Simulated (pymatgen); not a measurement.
# Neutron powder lines of GdNi

GdNi, orthorhombic, space group Cmcm (No. 63), a = 3.778 Å, b = 10.365 Å and c = 4.221 Å. The neutron powder pattern was calculated from the crystal structure from 10° to 90° for neutrons of 1.594 Å (kinematic theory, the nuclei alone scatter, B factors of 0.7 to 1.1 Å²). Lines under 1 % of the strongest are left out.

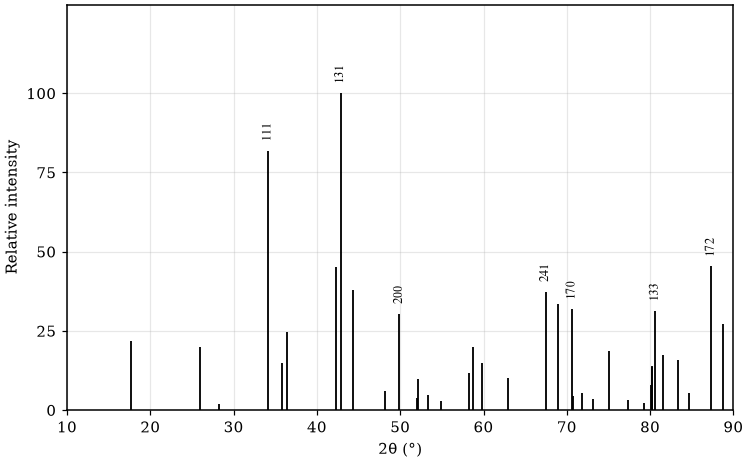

The strongest line is (131) at 2θ = 42.84°, which by Bragg's law belongs to a spacing of 2.182 Å. The next strongest, (111) at 34.12°, reaches 82 % of it. Towards low angles the pattern ends with (020) at 17.69°, from planes 5.183 Å apart. h + k is even for every line, because the cell is C-centred.

The nine strongest lines:

| 2θ (°) | d (Å) | hkl | planes | relative intensity |
| --- | --- | --- | --- | --- |
| 34.12 | 2.717 | 111 | 8 | 82 |
| 42.31 | 2.208 | 041 | 4 | 45 |
| 42.84 | 2.182 | 131 | 8 | 100 |
| 44.38 | 2.111 | 002 | 2 | 38 |
| 67.45 | 1.435 | 241 | 8 | 37 |
| 68.98 | 1.407 | 202 | 4 | 33 |
| 70.64 | 1.379 | 170 | 4 | 32 |
| 80.63 | 1.232 | 133 | 8 | 31 |
| 87.34 | 1.154 | 172 | 8 | 45 |

Measured cost: 1.6 s on 1 thread of Arm Neoverse V1, shared host (pymatgen, neutron powder pattern, GdNi).
